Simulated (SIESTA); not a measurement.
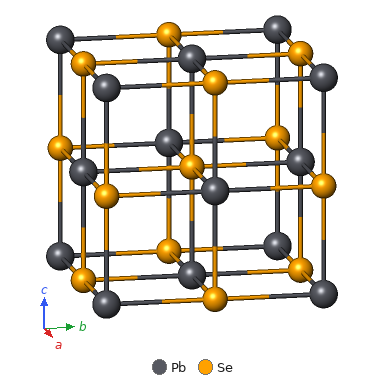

System: PbSe, space group Fm-3m (No. 225). The picture shows the conventional cell.

Starting cell:
```yaml
crystal:
  lattice:
    - [0.00000, 3.06065, 3.06065]
    - [3.06065, 0.00000, 3.06065]
    - [3.06065, 3.06065, 0.00000]
  atoms:
    - { symbol: Pb, position: [0.00000, 0.00000, 0.00000] }
    - { symbol: Se, position: [0.50000, 0.50000, 0.50000] }
```

How it was computed, with SIESTA 5.4.2: DFT in numerical atomic orbitals with pseudopotentials, no spin polarisation; energies at scaled volumes of the given cell, shape and fractions fixed, counted from the fit's minimum, third-order Birch-Murnaghan fit. Level: vdW-DF-cx.

- k mesh: 8×8×8
- occupations: Fermi–Dirac
- smearing width: 0.05 eV
- potentials: PseudoDojo 0.4 standard NC
- program settings: basis DZP, mesh cutoff 500 Ry

What does the calculation give for the energy against volume? The volume takes the values 26.95, 27.52, 28.10, 28.67, 29.24, 29.82, 30.39 Å³/atom.

A third-order Birch–Murnaghan fit gives V0 = 29.67 Å³/atom, B0 = 52.7 GPa and B′ = 3.5. The energy is 47.28 meV/atom at volume 26.95 Å³/atom and 2.70 meV/atom at 30.39 Å³/atom; the lowest computed point is at volume 29.82 Å³/atom (0.33 meV/atom).

```csv
volume (Å³/atom),energy (meV/atom)
26.95,47.28
27.52,28.62
28.10,14.87
28.67,5.83
29.24,0.86
29.82,0.33
30.39,2.70
```

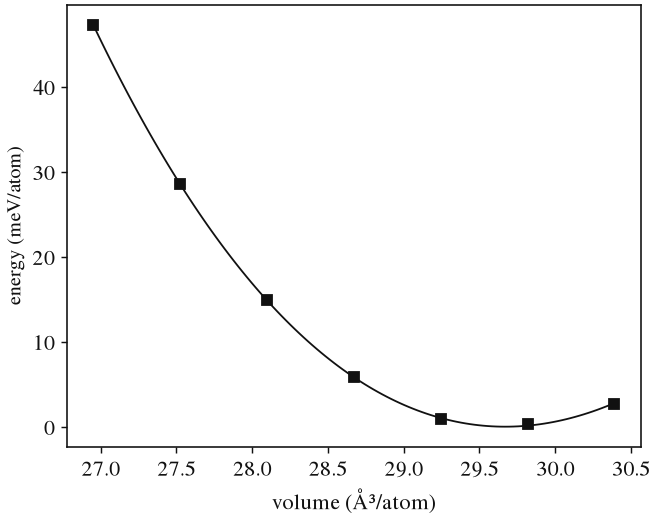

Limits of the calculation: spin-orbit coupling left out, heavy elements.

The vdW-DF-cx equation of state behind this (2 atoms in its input) needed 4.8 min of wall time on one thread of Arm Neoverse V1. The host was shared with other jobs, which can slow a run.
